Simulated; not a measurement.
# Single-point calculation of CrAgSe2

- system: CrAgSe2 (R3m, 4 atoms in the cell)
- method: DFT PBE+U, scalar-relativistic, plane waves, PAW, Ueff = 3.7 eV on Cr d, spin-polarised

The structure derives from an entry of the Crystallography Open Database. Figures and captions count atoms from 1; the log counts them from 0 in places.

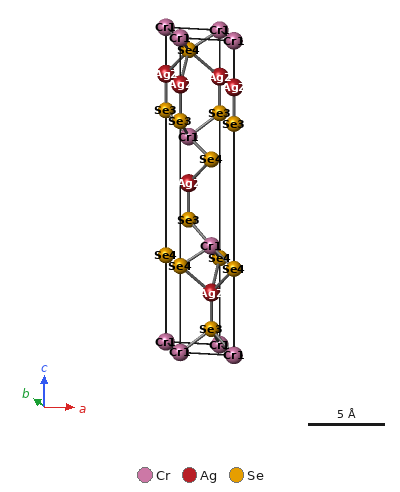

Figure 1. The input geometry (ball-and-stick view of the cell 3 times as large as that of the calculation, set on its symmetry axes, seen slightly off an axis; atoms are numbered from 1 in the order of the input). Near neighbours in the crystal (not all of them lie inside the picture): Cr has 6 Se at 2.46 to 2.59 Å; Ag has 4 Se at 2.46 to 2.85 Å; Se has 1 Ag at 2.46 Å and 3 Cr at 2.59 Å; Se has 3 Ag at 2.85 Å and 3 Cr at 2.46 Å.

## The input
```yaml
crystal:
  lattice:
    - [1.841, 1.0629018456, 7.0766666667]
    - [-1.841, 1.0629018456, 7.0766666667]
    - [0.0, -2.1258036912, 7.0766666667]
  atoms:
    - { symbol: Cr, position: [0.0, 0.0, 0.0], spin: 3.0 }
    - { symbol: Ag, position: [0.148, 0.148, 0.148] }
    - { symbol: Se, position: [0.264, 0.264, 0.264] }
    - { symbol: Se, position: [0.725, 0.725, 0.725] }
basis:
  ecutwfc: 420
  ecutrho_ratio: 4
kpoints:
  mp_grid: { grid: [4, 4, 4] }
hamiltonian:
  xc: pbe
  hubbard: { sites: [{ species: Cr, l: d, u_eff: 3.7 }] }
scf:
  occupations: { method: gaussian, width: 0.05 }
output:
  forces: true
  stress: true
  eigenvalues: true
  populations: true
  hubbard: { sites: [{ species: Cr, l: d }] }
magnetization:
  spin_polarized: true
```

Hardware: 8 threads of Intel Xeon (Granite Rapids), 32 GiB of memory available, shared host.

Launched with:
```bash
dft run input.yaml --threads 8 --pin off --max-ram 22528MiB --backend cpu --events-out ev --progress --plain --runs-dir out
```

## The program's output
```
basis.fft_grid_basis auto: the FFT boxes are laid along the combinations [[1, 0, -1], [0, 1, -1], [0, 0, 1]] of the cell's own vectors, 3.682, 3.682 and 7.389 Å long. The dense box has 25×25×50 points. Along the cell's own vectors, as sized, it would have 50×50×50, 4.00 times as many. Of the 6 symmetry operations that the crystal satisfies within crystal.symmetry.tolerance (time reversal apart; of a slab, those that keep its plane) the dense box along the cell's own vectors carries 6, and the one as laid loses 4 of those. basis.fft_grid_basis: typed keeps the cell's own vectors: state it where this run's energies or levels are differenced outside the engine with another run's, or held beside a run that keeps those vectors.
Cr: projections on atomic orbitals take those of the free atom [Ne] 3s2 3p6 3d5 4s1, of charge +0.00 (hamiltonian.pseudopotentials.projection_atoms); the dataset's partial waves leave at most 7.0e-7 of an orbital's norm unspanned inside its sphere
Ag: projections on atomic orbitals take those of the free atom [Ar 3d10] 4s2 4p6 4d10 5s1, of charge +0.00 (hamiltonian.pseudopotentials.projection_atoms); the dataset's partial waves leave at most 1.2e-5 of an orbital's norm unspanned inside its sphere
Se: projections on atomic orbitals take those of the free atom [Ar] 3d10 4s2 4p4, of charge +0.00 (hamiltonian.pseudopotentials.projection_atoms); the dataset's partial waves leave at most 2.3e-6 of an orbital's norm unspanned inside its sphere
Engine: dft, x86_64-unknown-linux-gnu
Pseudopotentials: kind: paw
Pseudopotential: Cr, paw, valence charge 14, recommended cutoff 420 eV (normal), Cr.paw
Pseudopotential: Ag, paw, valence charge 19, recommended cutoff 420 eV (normal), Ag.paw
Pseudopotential: Se, paw, valence charge 16, recommended cutoff 420 eV (normal), Se.paw
Functional definition: PBE
  parameter kappa = 0.804
  parameter beta = 0.06672455060314922
  exchange = pbe_x(kappa = kappa, mu = beta*pi^2/3)
  correlation = pbe_c(beta = beta)
Crystal: 4 atoms, lattice volume = 83.086 Å³
Basis set: ecut = 420 eV, 1637 PW (Γ), FFT grids on a1−a3, a2−a3, a3, exchange–correlation on 50×50×100 points (8 copies of the dense FFT grid, shifted against one another)
Bands: 41, of which v1, the nominal top of the filled ones, is band 33 counted from 1 (32 counted from 0)
Symmetry: 6 space group operations
Space group: R3m (ITA 160), of the structure as read, at distance tolerance 4.4e-5 Å
Magnetic group: BNS 160.65 (UNI 1295), of the structure as read, at distance tolerance 4.4e-5 Å
k-points: 13 of 64 (time reversal used)
Non-local potential: Cr, projectors of the file, l = 0: 3, l = 1: 2, l = 2: 3, l = 3: 1
Non-local potential: Ag, projectors of the file, l = 0: 3, l = 1: 2, l = 2: 2, l = 3: 1
Non-local potential: Se, projectors of the file, l = 0: 2, l = 1: 2, l = 2: 3, l = 3: 1
PAW form: soft (Blöchl's): semilocal exchange-correlation on the pseudo side does not see the compensation charge
PAW one-centre angular grid: Cr, 590 points (default); XC on 64 Gauss nodes
PAW one-centre angular grid: Ag, 590 points (default); XC on 64 Gauss nodes
PAW one-centre angular grid: Se, 590 points (default); XC on 64 Gauss nodes
Initial density: superposition of atomic densities (chi_scale 0.1, normalization cell, long waves kept (reshape's long-wave potential 0.12 eV rms))
Starting moments: Σ|m| = 3 μB on 1 of 4 sites
Initial wavefunctions: pseudopotential atomic-orbital guess
Functional: x = pbe(κ = 0.804, μ = 0.2195149727645171), c = pbe(β = 0.06672455060314922)
SCF iter   1: F=—  HF=-21905.965010 eV  |F-HF|=—  |Δ(HF+E_count)|=         —  Δρ=5.94e-2 (↑5.94e-2 ↓2.57e-2)  dr2=1.17e1  dr2_m=4.45e-1  M=3.245 μB ∫|m|=4.196 μB  β_m=1.00  ethr=3.10e-3  ⟨swp⟩=5.8  Hψ=3658  notcnv=0
preconditioner: auto → Resta (q_TF=auto, 2.619 Å⁻¹)  ε∞=7.3  [insulator: Δε(μ)=0.072 eV  Ē_g=8.759 eV  σ=0.050 eV  W_gap=0.61  n_scr=28 (ndim 8)  ℏωp=21.9 eV  f_vac=0.043  D(μ)=1.52/eV (n_scr^D=4)  ε∞_Penn≈7.3]
spin=Collinear: Resta preconditioning applied to the charge; magnetization (m = ρ↑ − ρ↓) channel mixes plain (no charge-response kernel on spin).
SCF iter   2: F=—  HF=-21905.245387 eV  |F-HF|=—  |Δ(HF+E_count)|=   7.20e-1  Δρ=2.49e-2 (↑2.49e-2 ↓1.22e-2)  dr2=1.10e0  dr2_m=8.76e-2  M=3.001 μB ∫|m|=4.188 μB  β_m=0.30  ethr=3.10e-3  ⟨swp⟩=3.0  Hψ=1945  notcnv=0  defer=65
SCF iter   3: F=—  HF=-21905.342533 eV  |F-HF|=—  |Δ(HF+E_count)|=   9.71e-2  Δρ=1.37e-2 (↑1.37e-2 ↓9.07e-3)  dr2=5.66e-1  dr2_m=2.48e-2  M=3.022 μB ∫|m|=4.244 μB  β_m=1.00  ethr=1.70e-3  ⟨swp⟩=2.1  Hψ=1288  notcnv=0  defer=64
SCF iter   4: F=—  HF=-21905.397950 eV  |F-HF|=—  |Δ(HF+E_count)|=   5.54e-2  Δρ=6.61e-3 (↑6.61e-3 ↓2.27e-3)  dr2=4.12e-2  dr2_m=7.49e-3  M=3.045 μB ∫|m|=4.358 μB  β_m=1.00  ethr=8.71e-4  ⟨swp⟩=2.8  Hψ=1754  notcnv=0  defer=64
SCF iter   5: F=—  HF=-21905.447079 eV  |F-HF|=—  |Δ(HF+E_count)|=   4.91e-2  Δρ=9.50e-3 (↑9.50e-3 ↓1.76e-3)  dr2=1.28e-1  dr2_m=1.36e-2  M=3.000 μB ∫|m|=4.252 μB  β_m=0.30  ethr=6.34e-5  ⟨swp⟩=2.6  Hψ=2217  notcnv=0  defer=59
SCF iter   6: F=—  HF=-21905.473279 eV  |F-HF|=—  |Δ(HF+E_count)|=   2.62e-2  Δρ=3.30e-3 (↑3.30e-3 ↓8.92e-4)  dr2=1.73e-2  dr2_m=2.37e-3  M=3.001 μB ∫|m|=4.273 μB  β_m=1.00  ethr=6.34e-5  ⟨swp⟩=2.0  Hψ=1622  notcnv=0  defer=59
SCF iter   7: F=—  HF=-21905.493885 eV  |F-HF|=—  |Δ(HF+E_count)|=   2.06e-2  Δρ=1.93e-3 (↑1.93e-3 ↓5.79e-4)  dr2=5.39e-3  dr2_m=5.08e-4  M=3.006 μB ∫|m|=4.284 μB  β_m=1.00  ethr=2.66e-5  ⟨swp⟩=2.0  Hψ=1487  notcnv=0  defer=59
SCF iter   8: F=—  HF=-21905.502545 eV  |F-HF|=—  |Δ(HF+E_count)|=   8.66e-3  Δρ=2.16e-3 (↑2.16e-3 ↓2.81e-4)  dr2=4.86e-3  dr2_m=9.93e-4  M=3.000 μB ∫|m|=4.236 μB  β_m=0.30  ethr=8.28e-6  ⟨swp⟩=2.0  Hψ=1293  notcnv=0  defer=59
SCF iter   9: F=—  HF=-21905.508312 eV  |F-HF|=—  |Δ(HF+E_count)|=   5.77e-3  Δρ=1.00e-3 (↑1.00e-3 ↓4.34e-4)  dr2=3.90e-4  dr2_m=3.87e-4  M=3.001 μB ∫|m|=4.231 μB  β_m=0.30  ethr=7.48e-6  ⟨swp⟩=2.0  Hψ=1452  notcnv=0  defer=59
SCF iter  10: F=—  HF=-21905.512083 eV  |F-HF|=—  |Δ(HF+E_count)|=   3.77e-3  Δρ=1.69e-3 (↑1.69e-3 ↓2.78e-4)  dr2=2.28e-3  dr2_m=7.23e-4  M=3.000 μB ∫|m|=4.209 μB  β_m=0.30  ethr=6.00e-7  ⟨swp⟩=1.5  Hψ=1054  notcnv=0  defer=59
SCF iter  11: F=—  HF=-21905.514205 eV  |F-HF|=—  |Δ(HF+E_count)|=   2.12e-3  Δρ=1.24e-3 (↑1.24e-3 ↓3.90e-4)  dr2=8.44e-4  dr2_m=5.02e-4  M=3.000 μB ∫|m|=4.199 μB  β_m=0.30  ethr=6.00e-7  ⟨swp⟩=2.0  Hψ=1461  notcnv=0  defer=59
SCF iter  12: F=—  HF=-21905.515600 eV  |F-HF|=—  |Δ(HF+E_count)|=   1.40e-3  Δρ=1.25e-3 (↑1.25e-3 ↓3.54e-4)  dr2=9.89e-4  dr2_m=4.84e-4  M=3.000 μB ∫|m|=4.187 μB  β_m=0.30  ethr=6.00e-7  ⟨swp⟩=1.8  Hψ=1045  notcnv=0  defer=59
SCF iter  13: F=—  HF=-21905.516382 eV  |F-HF|=—  |Δ(HF+E_count)|=   7.82e-4  Δρ=7.78e-4 (↑7.78e-4 ↓4.68e-4)  dr2=1.26e-4  dr2_m=2.94e-4  M=3.000 μB ∫|m|=4.181 μB  β_m=0.30  ethr=6.00e-7  ⟨swp⟩=2.0  Hψ=1308  notcnv=0  defer=59
SCF iter  14: F=—  HF=-21905.516929 eV  |F-HF|=—  |Δ(HF+E_count)|=   5.47e-4  Δρ=6.05e-4 (↑2.97e-4 ↓6.05e-4)  dr2=1.20e-4  dr2_m=1.52e-4  M=3.000 μB ∫|m|=4.176 μB  β_m=0.30  ethr=1.93e-7  ⟨swp⟩=2.0  Hψ=1461  notcnv=0  defer=59
SCF iter  15: F=—  HF=-21905.517282 eV  |F-HF|=—  |Δ(HF+E_count)|=   3.53e-4  Δρ=6.34e-4 (↑6.34e-4 ↓4.39e-4)  dr2=5.05e-5  dr2_m=2.19e-4  M=3.000 μB ∫|m|=4.166 μB  β_m=0.30  ethr=1.84e-7  ⟨swp⟩=1.5  Hψ=1142  notcnv=0  defer=59
Mixer restart at iter 15: flushing history
spin-set hold released at iteration 15 (site moments' squared step at or under half its running peak, from the soft ceiling on): the magnetisation degrees of freedom join the quasi-Newton model from the next iteration; the mixer history was flushed
SCF iter  16: F=—  HF=-21905.517556 eV  |F-HF|=—  |Δ(HF+E_count)|=   2.74e-4  Δρ=5.61e-4 (↑5.61e-4 ↓4.02e-4)  dr2=3.68e-5  dr2_m=1.76e-4  M=3.000 μB ∫|m|=4.160 μB  β_m=0.38  ethr=7.77e-8  ⟨swp⟩=2.0  Hψ=1376  notcnv=0  defer=59
SCF iter  17: F=—  HF=-21905.518129 eV  |F-HF|=—  |Δ(HF+E_count)|=   5.74e-4  Δρ=3.68e-4 (↑3.68e-4 ↓2.12e-4)  dr2=3.33e-5  dr2_m=6.34e-5  M=3.000 μB ∫|m|=4.137 μB  β_m=0.72  ethr=5.66e-8  ⟨swp⟩=2.0  Hψ=1827  notcnv=0  defer=59
SCF iter  18: F=—  HF=-21905.518283 eV  |F-HF|=—  |Δ(HF+E_count)|=   1.54e-4  Δρ=2.61e-4 (↑2.61e-4 ↓8.10e-5)  dr2=1.17e-4  dr2_m=6.68e-6  M=3.000 μB ∫|m|=4.116 μB  β_m=0.57  ethr=5.12e-8  ⟨swp⟩=2.3  Hψ=1845  notcnv=0  defer=59
SCF iter  19: F=—  HF=-21905.518276 eV  |F-HF|=—  |Δ(HF+E_count)|=   7.50e-6  Δρ=3.39e-5 (↑1.73e-5 ↓3.39e-5)  dr2=3.11e-6  dr2_m=8.05e-8  M=3.000 μB ∫|m|=4.118 μB  β_m=0.79  ethr=5.12e-8  ⟨swp⟩=2.0  Hψ=1779  notcnv=0  defer=59
SCF iter  20: F=—  HF=-21905.518276 eV  |F-HF|=—  |Δ(HF+E_count)|=   5.81e-7  Δρ=1.68e-5 (↑1.68e-5 ↓7.50e-6)  dr2=6.47e-7  dr2_m=2.17e-8  M=3.000 μB ∫|m|=4.117 μB  β_m=0.76  ethr=4.78e-9  ⟨swp⟩=1.5  Hψ=1135  notcnv=0  defer=59
SCF iter  21: F=-21905.518276 eV  HF=-21905.518276 eV  |F-HF|=4.01e-9  |Δ(HF+E_count)|=   7.49e-8  Δρ=2.54e-6 (↑2.54e-6 ↓1.27e-6)  dr2=1.10e-8  dr2_m=7.41e-10  M=3.000 μB ∫|m|=4.117 μB  ethr=1.54e-10  ⟨swp⟩=8.7  Hψ=4163  notcnv=0
SCF 1 converged in 21 iterations: F = -21905.518276 eV  dr2 = 1.10e-8
  greatest PAW one-centre occupation: 1.000 electrons in one spin orbital (limit 2), on the Ag atom at site 1 (counted from 0), in its partial waves of l = 0
```

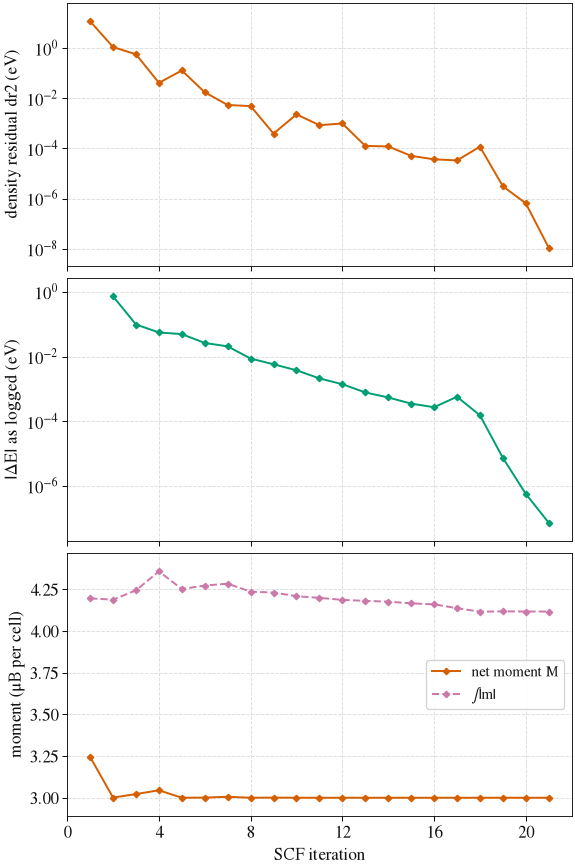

Figure 2. Convergence of the self-consistent field: density residual dr2, size of the energy change and magnetic moment against the SCF iteration. The residual falls unevenly and jumps up by a factor of two or more 3 times on the way down. The net moment goes from 3.2 to 3.0 μB per cell.

```
SCF converged after 21 iterations
Magnetization: 3.0001 μB (34.0001 up, 30.9999 down)
Absolute magnetization: 4.0934 μB (∫|ρ↑−ρ↓|, with the PAW one-centre terms)
Spin contamination: 0.2980 ħ² per cell (⟨S²⟩ above its minimum at these occupations)
Per-site moments (μB) at R_I (Å): [(3.1096991877082862, 1.0148436611570115), (-0.03070822923910473, 1.015855500004785), (-0.20790536213448219, 1.015855500004785), (-0.1378891172524399, 1.0148436611570115)]
Free energy (F): -21905.518276 eV
Harris-Foulkes:  -21905.518276 eV  (|F-HF|=4.01e-9)
Internal energy: -21905.516792 eV  (E = F + TS)
E sigma→0 (E₀):  -21905.517534 eV
Entropy (-TS):   -0.001485 eV (-0.371 meV/atom)
Fermi energy:    11.043945 eV
--- Per-component energies (eV) ---
  E_band       = -1288.244037
  E_kinetic    = 1109.283221
  E_local      = -9257.318029  (includes V_loc(G=0)·N_el)
  E_nonlocal   = -1026.716729
  E_hartree    = 4359.415166
  E_xc         = -532.160747
  E_vxc        = -608.263685  (∫ρ·V_xc dr)
  E_hubbard    = 1.928797  (on-site DFT+U / exact-exchange correction)
  E_vhub       = -4.970188  (the Hubbard potential's part of the band-sum identity)
  E_paw        = -8924.328869  (= ΣΔE_a)
  E_vpaw       = -219.092569  (= ΣTr[D̂ρ^β])
  E_aug_tail   = -0.000482  (compensation charges beyond the density's cutoff)
  E_ewald      = -7635.619120
  E_smearing   = -0.001485  (= −TS)
  E_closure    = -0.000000  (closes the sum)
  Σ components = -21905.518276   (vs F -21905.518276, Δ=0.00e0)
--- Forces (eV/Å), atoms counted from 1 ---
  atom   1  Cr     0.00000000     0.00000000    -1.90863728
  atom   2  Ag     0.00000000     0.00000000    -0.40087005
  atom   3  Se     0.00000000    -0.00000000     0.76120165
  atom   4  Se     0.00000000    -0.00000000     1.54825380
  max |Σ_I F_I| component: 5.19e-5 eV/Å
--- Stress (GPa, compression-positive) ---
        6.099107       0.000000       0.000000
        0.000000       6.099107      -0.000000
        0.000000      -0.000000       4.650149
  P = ⅓ Tr σ = 5.6161 GPa (56.161 kbar)
--- Band table (eV; the first three rows and the last of 26) ---
  k-point 0 ↑: bands = ["-80.4690", "-62.0743", "-44.0368", "-43.9427", "-43.9427", "-36.7384", "-36.7384", "-36.7362", "-36.7224", "-36.7224", "-36.3283", "-36.3090", "-36.3090", "-36.2544", "-36.2544", "-33.4415", "-33.4300", "-33.4300", "-3.3118", "-1.7531", "4.4049", "6.3608", "6.5422", "6.5422", "6.9349", "6.9349", "7.1502", "7.1502", "8.0383", "8.0828", "8.0828", "10.0257", "11.1055", "11.1055", "12.3925", "12.9179", "12.9179", "15.9617", "18.1235", "18.4632", "18.4632"]
  k-point 1 ↑: bands = ["-80.4688", "-62.0735", "-44.0366", "-43.9452", "-43.9434", "-36.7385", "-36.7381", "-36.7358", "-36.7222", "-36.7216", "-36.3280", "-36.3091", "-36.3091", "-36.2544", "-36.2538", "-33.4404", "-33.4384", "-33.4320", "-2.7922", "-1.5941", "5.0119", "5.7129", "6.2536", "6.5823", "6.7982", "7.0888", "7.2094", "7.3815", "7.6067", "7.7559", "8.0600", "9.2390", "10.3640", "10.5002", "11.2936", "12.5942", "14.1828", "16.4087", "17.1856", "18.5990", "19.1866"]
  k-point 2 ↑: bands = ["-80.4686", "-62.0735", "-44.0364", "-43.9477", "-43.9441", "-36.7386", "-36.7379", "-36.7354", "-36.7220", "-36.7208", "-36.3277", "-36.3092", "-36.3092", "-36.2543", "-36.2532", "-33.4486", "-33.4372", "-33.4340", "-2.1203", "-1.4422", "4.5298", "5.6746", "6.0042", "6.5144", "6.7693", "7.2904", "7.2964", "7.3920", "7.5421", "8.1002", "8.3223", "8.8679", "8.8801", "9.4740", "11.6336", "12.4864", "14.7400", "15.5071", "16.0807", "17.1031", "18.6384"]
  k-point 12 ↓: bands = ["-80.4931", "-58.7014", "-44.0638", "-43.9667", "-43.9667", "-36.7639", "-36.7639", "-36.7613", "-36.7533", "-36.7533", "-36.3644", "-36.3468", "-36.3468", "-36.3004", "-36.3004", "-30.1368", "-30.0986", "-30.0986", "-3.2858", "-2.1343", "5.5547", "6.7639", "6.7639", "7.0789", "7.0789", "7.0869", "7.4632", "8.9705", "8.9705", "10.6350", "10.6350", "13.7346", "13.7346", "14.2209", "14.8085", "15.2608", "15.2608", "15.6868", "16.8810", "19.2347", "19.2347"]
Occupation matrices written to [file]
--- Löwdin populations: 4 sites ---
  site symbol       q [e]    m [muB]
     0     Cr     13.2827     3.5596
     1     Ag     18.5037    -0.0189
     2     Se     16.4540    -0.3591
     3     Se     16.5310    -0.2269
  spilling = 0.003516 (of n_electrons = 65.000000)
--- Occupation matrices: 1 shell (run DFT+U table (all-electron-ortho-atomic); ε = 2.73e-3) ---
  Cr0 d_3D: site group C3v (3m)
  Cr0 d_3D up     Tr n = 4.1355  λ = 0.589 0.589 0.984 0.987 0.987  [2× xz 0.34 E(1.00) | z2 1.00 A1(1.00) | 2× x2-y2 0.34 E(1.00)]
  Cr0 d_3D dn     Tr n = 0.6362  λ = 0.055 0.055 0.058 0.235 0.235  [2× x2-y2 0.33 E(1.00) | z2 1.00 A1(1.00) | 2× xz 0.33 E(1.00)]
  Tr n, λ and their labels are of the run-group-symmetrised matrices; stabiliser: 6 of 12 elements of G0×{1,Θ} (closed), max defect 1.1e-15 at τ = 5.8e-4
```

## File populations.tsv
```
# site	symbol	l	j	q_up	q_dn
# orbitals = lowdin
# n_electrons = 65.000000
# spilling = 0.003516
# projection_atom_Cr: [Ne] 3s2 3p6 3d5 4s1
# projection_atom_Ag: [Ar 3d10] 4s2 4p6 4d10 5s1
# projection_atom_Se: [Ar] 3d10 4s2 4p4
0	Cr	0_3S	-	0.996940	0.997279
0	Cr	0_4S	-	0.291486	0.231418
0	Cr	1_3P	-	2.997984	2.998429
0	Cr	2_3D	-	4.134748	0.634438
1	Ag	0_4S	-	0.997428	0.997420
1	Ag	0_5S	-	0.318346	0.313472
1	Ag	1_4P	-	2.998592	2.998971
1	Ag	2_4D	-	4.928028	4.951432
2	Se	0_4S	-	0.902641	0.903983
2	Se	1_4P	-	2.144842	2.502658
2	Se	2_3D	-	4.999968	4.999929
3	Se	0_4S	-	0.897240	0.895480
3	Se	1_4P	-	2.254830	2.483582
3	Se	2_3D	-	4.999956	4.999911
```

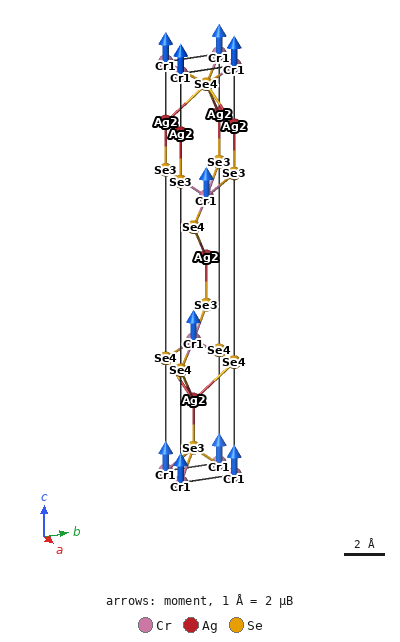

Figure 3. Magnetic moments of the sites as blue arrows (ball-and-stick view of the cell 3 times as large as that of the calculation, set on its symmetry axes, seen slightly off an axis; atoms are numbered from 1 in the order of the input); small moments hardly show. The run is collinear, so the axis drawn is arbitrary. Site moments: Cr1 (3.11 μB); Se3 (−0.21 μB); Se4 (−0.14 μB). They are counted near the atoms and needn't add up to the moment of the cell.

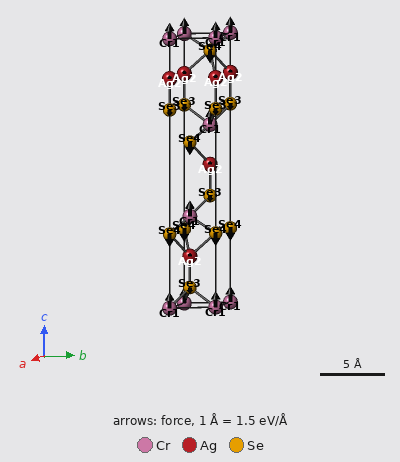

Figure 4. Forces on the atoms as black arrows (ball-and-stick view of the cell 3 times as large as that of the calculation, set on its symmetry axes, seen slightly off an axis; atoms are numbered from 1 in the order of the input). The largest act on Cr1 (1.91 eV/Å); Se4 (1.55 eV/Å); Se3 (0.76 eV/Å). 

## Key numbers

- outcome: converged
- space group (tolerance 0.01 Å): R3m (160)
- electrons treated: 65
- free energy: −21905.5183 eV
- Fermi energy: 11.044 eV
- gap on the k-point mesh: none (metallic)
- net moment of the cell: 3.00 μB
- integrated absolute moment: 4.09 μB
- pressure: 5.62 GPa
- largest force (length of the vector): 1.909 eV/Å
- wall time: 1.9 s (CPU time 11 s)
- peak memory: 0.61 GiB

## Remarks

The k-point mesh is coarse (a preliminary or cheap run), so energies and forces are approximate.
